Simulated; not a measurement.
# The crystal structure of SnF₂

SnF₂, monoclinic, space group C2/c (No. 15), with a = 13.315 Å, b = 4.901 Å, c = 13.773 Å and β = 109.6°. Cell and atoms were relaxed with r²SCAN.

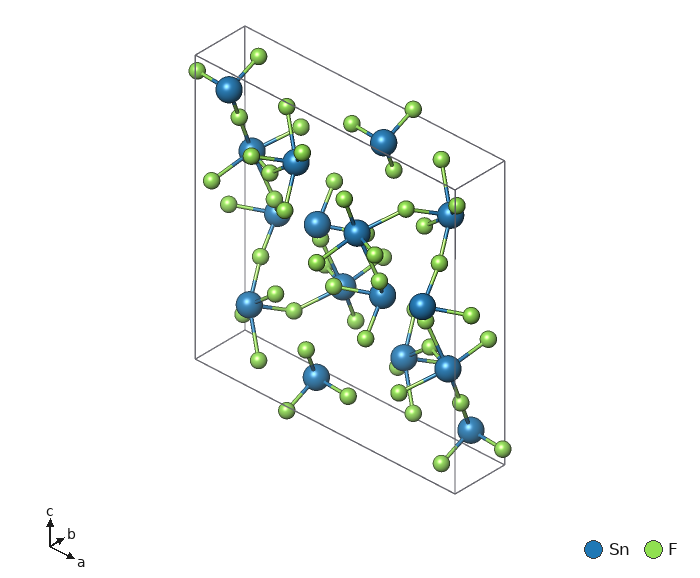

The frame is the conventional cell. Atoms beyond the cell are drawn where they complete the neighbours of those inside.

Of the 16 Sn atoms in the cell, 8 have five F neighbours, 2.06–2.46 Å away. The other 8 have three F neighbours, 2.09–2.16 Å away. Each F is bound to two Sn. Taken together, the bonds run through the whole crystal in three dimensions.

The conventional cell holds 16 formula units in 846.7 Å³, which makes a density of 4.92 g/cm³. Whether SnF₂ takes this structure at room conditions isn't tested here.

Run time: 7 min on 4 threads of Arm Neoverse V2, shared host (cell relaxation, r2SCAN, SnF2, 24 atoms, k-mesh 6×6×2, cutoff 500 eV).
